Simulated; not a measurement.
**KZnF3: what the settings do to the optical spectrum**

Aim: to see which settings the spectrum of KZnF3 depends on, and what each costs.

Program: an electronic-structure code. Level of theory: DFT, PBE, plane-wave PAW, default files, scalar-relativistic, independent-particle optical response without local fields. Results are calculated unless marked as measured.

## Step 1: The starting structure

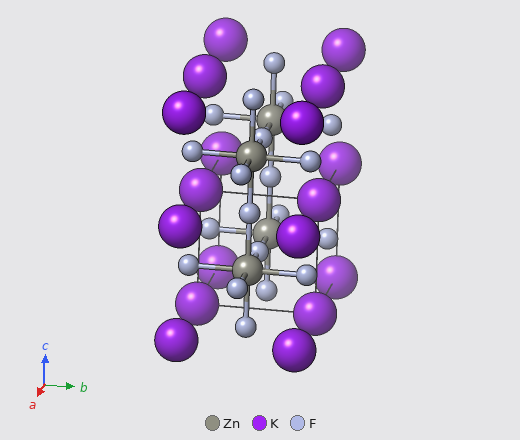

The starting structure, seen slightly off an axis (zinc grey, potassium purple, fluorine light blue). 2×1×2 cells are drawn. Some periodic images of atoms are drawn too.

## Step 2: Spectrum

With the density converged, the vertical transitions are summed over the zone.

input.yaml

```yaml
crystal:
  lattice:
    - [4.05, 0.0, 0.0]
    - [0.0, 4.05, 0.0]
    - [0.0, 0.0, 4.05]
  atoms:
    - { symbol: Zn, position: [0.5, 0.5, 0.5] }
    - { symbol: K, position: [0.0, 0.0, 0.0] }
    - { symbol: F, position: [0.5, 0.0, 0.5] }
    - { symbol: F, position: [0.0, 0.5, 0.5] }
    - { symbol: F, position: [0.5, 0.5, 0.0] }
kpoints:
  mp_grid: { grid: [6, 6, 6] }
scf:
  occupations: { method: fixed }
hamiltonian:
  xc: pbe
  pseudopotentials: { kind: paw }
output:
  optics:
    e_range: [0, 25]
    de: 0.05
    sigma: 0.2
    nscf_kmesh: { grid: [6, 6, 6] }
    bands: auto
```

Launch:

```console
dft run input.yaml --threads 2 --pin off --max-ram 5120MiB --backend cpu --events-out ev --progress --plain --runs-dir out
```

Numbers of over 12 decimals in the logs are rounded to 6 here.

The log of the run:

```text
[...]
Crystal: 5 atoms, lattice volume = 66.430 Å³
Basis set: ecut = 420 eV, 1309 PW (Γ)
Bands: 26, of which v1, the nominal top of the filled ones, is band 21 counted from 1 (20 counted from 0)
[...]
Space group: Pm-3m (ITA 221), of the structure as read, at distance tolerance 4.1e-5 Å
k-points: 20 of 216
[...]
preconditioner: auto → Resta (q_TF=auto, 2.528 Å⁻¹)  ε∞=3.9  [insulator: Δε(μ)=3.853 eV  Ē_g=17.253 eV  n_scr=18 (ndim 8)  ℏωp=29.5 eV  f_vac=0.047  ε∞_Penn≈3.9]
[...]
SCF 1 converged in 10 iterations: F = -7286.257348 eV  dr2 = 2.22e-13
[...]
SCF converged after 10 iterations
Free energy (F): -7286.257348 eV
[...]
Fermi energy:    4.220947 eV
[...]
(head of the table of spectra)
# eps_inf(xx yy zz) = 2.467138 2.467138 2.467138
# eps_inf_bands = all
# eps_inf_summed_bands(xx yy zz) = 2.431136 2.431136 2.431136
# eps_inf_completed(xx yy zz) = 2.467138 2.467138 2.467138
# k_sum = mesh_cells
# eps2_relative_error = 0.0003
# eps_inf_relative_error = 0.0039
# f_sum_n_eff(xx yy zz) = 25.941945 25.941945 25.941945 of n_electrons = 42.000000
# f_sum_n_eff_momentum_only(xx yy zz) = 20.608071 20.608071 20.608071
# n_bands = 95
# n_bands_set_by = photon_energy
# valid_up_to_ev = 56.373746
# evaluated_top_ev = 87.900000
# all_electron_strengths = true
# band_completion = completed
# lanczos_steps = 5
# wanted_up_to_ev = 38.383340
# change_inside_cells = 0.0002 (estimated)
```

Wall time 33 s (2 threads of Arm Neoverse V2, shared host); peak memory 0.73 GiB.

Numbers from this step:

```
electronic dielectric constant ε∞, mean over x, y and z (by symmetry where fewer were run) : 2.467
absorption onset, first axis (α over 10⁴ cm⁻¹, or the direct gap if that lies higher)      : 5.689 eV
main peak of Im epsilon, first axis                                                        : 21.71 eV
least direct gap on the mesh                                                               : 5.689 eV
bands summed                                                                               : 95
spectra valid up to                                                                        : 56.3737 eV
program's estimate of the k-sum error in Im epsilon                                        : 0.03 %
electrons in the f-sum                                                                     : 25.94
```

The Im ε, any direction has structure finer than the step of the table below, so its rows give means over 2 eV, whole bins alone (the curve runs from 0 to 25 eV). Peaks (eV: height): 7.8: 1.66, 11.1: 1.92, 13.1: 2.53, 15.3: 2.09, 21.7: 5.55, 23.2: 1.61.

The Im ε, any direction by photon energy; means over each step:

```
photon energy (eV)  Im ε, any direction
                 4                    0
                 6                0.519
                 8                 1.32
                10                 1.08
                12                 1.32
                14                 1.56
                16                 1.64
                18                 1.00
                20                 1.74
                22                 2.62
                24                 1.09
```

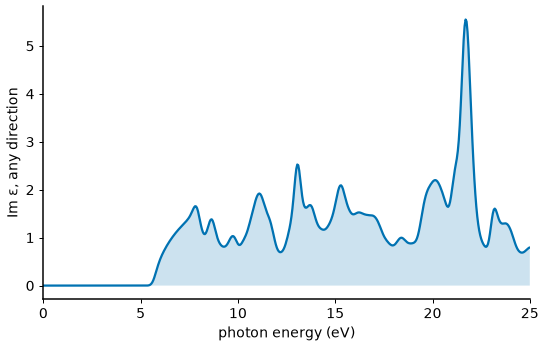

Im ε, any direction against photon energy.

## Step 3: Cutoff, 700 eV

The plane-wave cutoff bounds the basis of the wave functions.

input.yaml: that of step 2 with these lines changed.

```diff
@@ -18,2 +18,4 @@
   pseudopotentials: { kind: paw }
+basis:
+  ecutwfc: 700
 output:
```

The log of the run:

```text
[...]
Crystal: 5 atoms, lattice volume = 66.430 Å³
Basis set: ecut = 700 eV, 2801 PW (Γ)
Bands: 26, of which v1, the nominal top of the filled ones, is band 21 counted from 1 (20 counted from 0)
[...]
k-points: 20 of 216
[...]
SCF 1 converged in 9 iterations: F = -7286.279636 eV  dr2 = 3.53e-12
[...]
SCF converged after 9 iterations
Free energy (F): -7286.279636 eV
[...]
Fermi energy:    4.218177 eV
[...]
(head of the table of spectra)
# eps_inf(xx yy zz) = 2.467342 2.467342 2.467342
# eps_inf_bands = all
# eps_inf_summed_bands(xx yy zz) = 2.431238 2.431238 2.431238
# eps_inf_completed(xx yy zz) = 2.467342 2.467342 2.467342
# k_sum = mesh_cells
# eps2_relative_error = 0.0003
# eps_inf_relative_error = 0.0040
# f_sum_n_eff(xx yy zz) = 25.940727 25.940727 25.940727 of n_electrons = 42.000000
# f_sum_n_eff_momentum_only(xx yy zz) = 20.607444 20.607444 20.607444
# n_bands = 95
# n_bands_set_by = photon_energy
# valid_up_to_ev = 56.366214
# evaluated_top_ev = 87.850000
# all_electron_strengths = true
# band_completion = completed
# lanczos_steps = 6
# wanted_up_to_ev = 38.383340
# change_inside_cells = 0.0002 (estimated)
```

It took 44 s on 2 threads; peak memory 0.85 GiB; 87 s of CPU time.

This step gave:

| Property | Result |
| --- | --- |
| absorption onset, first axis (α over 10⁴ cm⁻¹, or the direct gap if that lies higher) | 5.688 eV |
| least direct gap on the mesh | 5.688 eV |
| spectra valid up to | 56.3662 eV |

The Im ε has structure finer than the step of the table below, so its rows give means over 2 eV, whole bins alone (the curve runs from 0 to 25 eV). Peaks (eV: height): base run 7.8: 1.66, 11.1: 1.92, 13.1: 2.53, 15.3: 2.09, 21.7: 5.55, 23.2: 1.61; cutoff, 700 eV 7.8: 1.66, 11.1: 1.92, 13.1: 2.53, 15.3: 2.09, 21.7: 5.55, 23.2: 1.61.

The runs together. Table of Im ε by photon energy; means over each step:

| photon energy (eV) | base run | cutoff, 700 eV |
| --- | --- | --- |
| 4 | 0 | 0 |
| 6 | 0.519 | 0.519 |
| 8 | 1.32 | 1.32 |
| 10 | 1.08 | 1.08 |
| 12 | 1.32 | 1.32 |
| 14 | 1.56 | 1.56 |
| 16 | 1.64 | 1.64 |
| 18 | 1.00 | 1.01 |
| 20 | 1.74 | 1.74 |
| 22 | 2.62 | 2.61 |
| 24 | 1.09 | 1.09 |

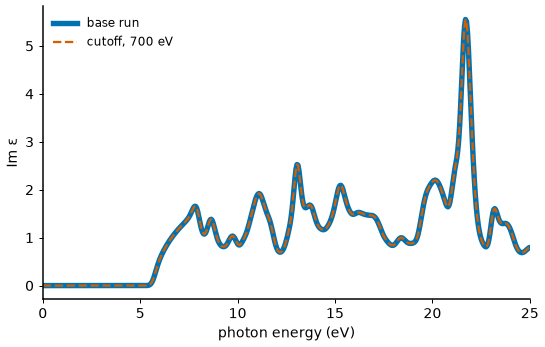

Im ε against photon energy.

ε∞ stays at 2.47, the least direct gap stays at 5.69 eV, the onset stays at 5.69 eV and the main peak stays at 21.7 eV, at 1.3 times the base run's time.

## Step 4: Static response on the run's mesh, 4×4×4

A static field by perturbation theory: the induced potential is included, and the Born charges come with it.

This step: DFT, PBE, plane-wave PAW, default files, scalar-relativistic, static field response by perturbation theory with local fields.

input.yaml, the sections that differ from step 3:

```yaml
kpoints:
  mp_grid: { grid: [4, 4, 4] }
dielectric:
  field_mesh: kpoints
# crystal, scf, hamiltonian: as in step 3
# basis: removed
# output: removed
```

The log of the run:

```text
[...]
Crystal: 5 atoms, lattice volume = 66.430 Å³
Basis set: ecut = 420 eV, 1309 PW (Γ), exchange–correlation on 60×60×60 points (8 copies of the dense FFT grid, shifted against one another)
Bands: 26, of which v1, the nominal top of the filled ones, is band 21 counted from 1 (20 counted from 0)
[...]
k-points: 18 of 64 (irreducible under 8 space group operations, time reversal used)
[...]
SCF 1 converged in 9 iterations: F = -7286.257313 eV  dr2 = 1.30e-12
[...]
DFPT response loops at Γ: preconditioner auto → none (the input reference at scf.mixing.eps_inf says where Resta's filter doesn't serve); β = 0.50; Broyden in place of MSR1
SCF converged after 9 iterations
Free energy (F): -7286.257313 eV
[...]
Fermi energy:    4.220733 eV
[...]
ε∞ (high-frequency dielectric tensor):
[...]
```

The job ended after 5.5 s (2 threads; peak memory 0.4 GiB; 11 s of CPU time).

This step gave:

```
electronic dielectric constant ε∞, mean over x, y and z (by symmetry where fewer were run) : 2.389
```

ε∞ with local fields:

```
2.39 0.00 0.00
0.00 2.39 0.00
0.00 0.00 2.39
```

Diagonal elements. Born, by row:

```csv
atom,Z*xx (e),Z*yy (e),Z*zz (e)
Zn1,2.32,2.32,2.32
K2,1.198,1.198,1.198
F3,-0.896,-1.725,-0.896
F4,-1.725,-0.896,-0.896
F5,-0.896,-0.896,-1.725
```

Mean Born charges are Zn +2.32, K +1.20 and F -1.17, against formal valences of +2, +1 and -1. The largest lies a little above its ionic value.

## Step 5: Coarser mesh, 4×4×4

The spectrum is a sum over the zone, so the mesh is the first thing to converge.

This step: DFT, PBE, plane-wave PAW, default files, scalar-relativistic, independent-particle optical response without local fields.

input.yaml, the sections that differ from step 4:

```yaml
kpoints:
  mp_grid: { grid: [6, 6, 6] }
output:
  optics:
    e_range: [0, 25]
    de: 0.05
    sigma: 0.2
    nscf_kmesh: { grid: [4, 4, 4] }
    bands: auto
# crystal, scf, hamiltonian: as in step 4
# dielectric: removed
```

The log of the run:

```text
[...]
Crystal: 5 atoms, lattice volume = 66.430 Å³
Basis set: ecut = 420 eV, 1309 PW (Γ)
Bands: 26, of which v1, the nominal top of the filled ones, is band 21 counted from 1 (20 counted from 0)
[...]
k-points: 20 of 216
[...]
SCF 1 converged in 10 iterations: F = -7286.257348 eV  dr2 = 2.22e-13
[...]
SCF converged after 10 iterations
Free energy (F): -7286.257348 eV
[...]
Fermi energy:    4.220947 eV
[...]
(head of the table of spectra)
# eps_inf(xx yy zz) = 2.467586 2.467586 2.467586
# eps_inf_bands = all
# eps_inf_summed_bands(xx yy zz) = 2.431620 2.431620 2.431620
# eps_inf_completed(xx yy zz) = 2.467586 2.467586 2.467586
# k_sum = mesh_cells
# eps2_relative_error = 0.0009
# eps_inf_relative_error = 0.0039
# f_sum_n_eff(xx yy zz) = 25.959023 25.959023 25.959023 of n_electrons = 42.000000
# f_sum_n_eff_momentum_only(xx yy zz) = 20.609641 20.609641 20.609641
# n_bands = 95
# n_bands_set_by = photon_energy
# valid_up_to_ev = 55.306617
# evaluated_top_ev = 88.000000
# all_electron_strengths = true
# band_completion = completed
# lanczos_steps = 5
# wanted_up_to_ev = 38.383340
# change_inside_cells = 0.0003 (estimated)
```

The job ended after 15 s (2 threads; peak memory 0.6 GiB).

Read-outs, printed or worked out from the files:

```
electronic dielectric constant ε∞, mean over x, y and z (by symmetry where fewer were run) : 2.468
absorption onset, first axis (α over 10⁴ cm⁻¹, or the direct gap if that lies higher)      : 5.689 eV
least direct gap on the mesh                                                               : 5.689 eV
spectra valid up to                                                                        : 55.3066 eV
program's estimate of the k-sum error in Im epsilon                                        : 0.09 %
electrons in the f-sum                                                                     : 25.96
```

The Im ε has structure finer than the step of the table below, so its rows give means over 1 eV, whole bins alone (the curve runs from 0 to 25 eV). Peaks (eV: height): base run 7.8: 1.66, 11.1: 1.92, 13.1: 2.53, 15.3: 2.09, 21.7: 5.55, 23.2: 1.61; coarser mesh, 4×4×4 7.8: 1.66, 11.1: 1.92, 13.1: 2.53, 15.3: 2.09, 21.7: 5.55, 23.2: 1.60.

The runs together. Im ε against photon energy; means over each step:

| photon energy (eV) | base run | coarser mesh, 4×4×4 |
| --- | --- | --- |
| 4 | 0 | 0 |
| 5 | 0.00133 | 0.00132 |
| 6 | 0.502 | 0.502 |
| 7 | 1.19 | 1.19 |
| 8 | 1.38 | 1.38 |
| 9 | 1.04 | 1.04 |
| 10 | 0.961 | 0.961 |
| 11 | 1.66 | 1.66 |
| 12 | 0.970 | 0.971 |
| 13 | 1.81 | 1.81 |
| 14 | 1.41 | 1.41 |
| 15 | 1.67 | 1.67 |
| 16 | 1.56 | 1.56 |
| 17 | 1.37 | 1.37 |
| 18 | 0.921 | 0.923 |
| 19 | 1.01 | 1.01 |
| 20 | 2.04 | 2.04 |
| 21 | 2.29 | 2.29 |
| 22 | 3.37 | 3.37 |
| 23 | 1.19 | 1.19 |
| 24 | 1.09 | 1.09 |

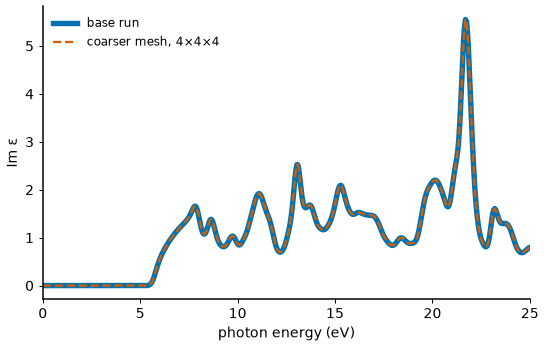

Im ε, plotted against photon energy.

ε∞ stays at 2.47, the least direct gap stays at 5.69 eV, the onset stays at 5.69 eV and the main peak stays at 21.7 eV, in 46 % of the base run's time.

## Step 6: Denser mesh, 9×9×9

input.yaml: that of step 5 with these lines changed.

```diff
@@ -23,3 +23,3 @@
     sigma: 0.2
-    nscf_kmesh: { grid: [4, 4, 4] }
+    nscf_kmesh: { grid: [9, 9, 9] }
     bands: auto
```

The log of the run:

```text
[...]
Crystal: 5 atoms, lattice volume = 66.430 Å³
Basis set: ecut = 420 eV, 1309 PW (Γ)
Bands: 26, of which v1, the nominal top of the filled ones, is band 21 counted from 1 (20 counted from 0)
[...]
k-points: 20 of 216
[...]
SCF 1 converged in 10 iterations: F = -7286.257348 eV  dr2 = 2.22e-13
[...]
SCF converged after 10 iterations
Free energy (F): -7286.257348 eV
[...]
Fermi energy:    4.220947 eV
[...]
(head of the table of spectra)
# eps_inf(xx yy zz) = 2.466789 2.466789 2.466789
# eps_inf_bands = all
# eps_inf_summed_bands(xx yy zz) = 2.426856 2.426856 2.426856
# eps_inf_completed(xx yy zz) = 2.466789 2.466789 2.466789
# k_sum = mesh_cells
# eps2_relative_error = 0.0006
# eps_inf_relative_error = 0.0039
# f_sum_n_eff(xx yy zz) = 25.208279 25.208279 25.208279 of n_electrons = 42.000000
# f_sum_n_eff_momentum_only(xx yy zz) = 20.294297 20.294297 20.294297
# n_bands = 89
# n_bands_set_by = photon_energy
# valid_up_to_ev = 54.344798
# evaluated_top_ev = 85.150000
# all_electron_strengths = true
# band_completion = completed
# lanczos_steps = 5
# wanted_up_to_ev = 38.383340
# change_inside_cells = 0.0001 (estimated)
```

The job ended after 30 s (2 threads; peak memory 0.84 GiB).

This step gave:

* electronic dielectric constant ε∞, mean over x, y and z (by symmetry where fewer were run): 2.467
* bands summed: 89
* spectra valid up to: 54.3448 eV
* program's estimate of the k-sum error in Im epsilon: 0.06 %
* electrons in the f-sum: 25.21

The Im ε has structure finer than the step of the table below, so its rows give means over 1 eV, whole bins alone (the curve runs from 0 to 25 eV). Peaks (eV: height): base run 7.8: 1.66, 11.1: 1.92, 13.1: 2.53, 15.3: 2.09, 21.7: 5.55, 23.2: 1.61; denser mesh, 9×9×9 7.8: 1.66, 11.1: 1.92, 13.1: 2.52, 15.3: 2.09, 21.7: 5.55, 23.2: 1.61.

The runs together. Im ε against photon energy; means over each step:

```csv
photon energy (eV),base run,"denser mesh, 9×9×9"
4,0,0
5,0.00133,0.00132
6,0.502,0.502
7,1.19,1.19
8,1.38,1.38
9,1.04,1.04
10,0.961,0.961
11,1.66,1.66
12,0.970,0.970
13,1.81,1.81
14,1.41,1.41
15,1.67,1.67
16,1.56,1.55
17,1.37,1.37
18,0.921,0.921
19,1.01,1.01
20,2.04,2.04
21,2.29,2.29
22,3.37,3.37
23,1.19,1.19
24,1.09,1.09
```

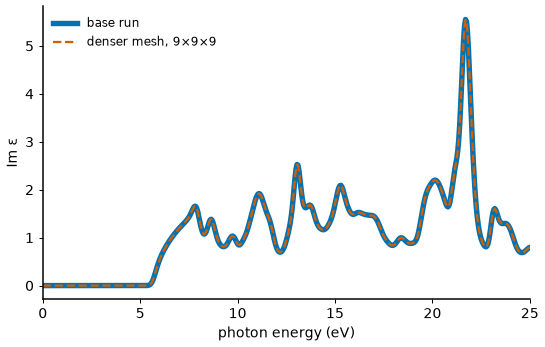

Im ε against photon energy.

ε∞ stays at 2.47, the least direct gap stays at 5.69 eV, the onset stays at 5.69 eV and the main peak stays at 21.7 eV, at about the same cost.

(Part 1 of 2 ends here.)

[Logs are printed without paths, hosts, clocks, repeated set-up lines and the standing remarks that a program may print on its own settings, such as how far it seeks lower states.]

[Hosts, paths, dates, database ids (printed as entryN), source tags and the programs' standing remarks are cut or masked in the printed files.]
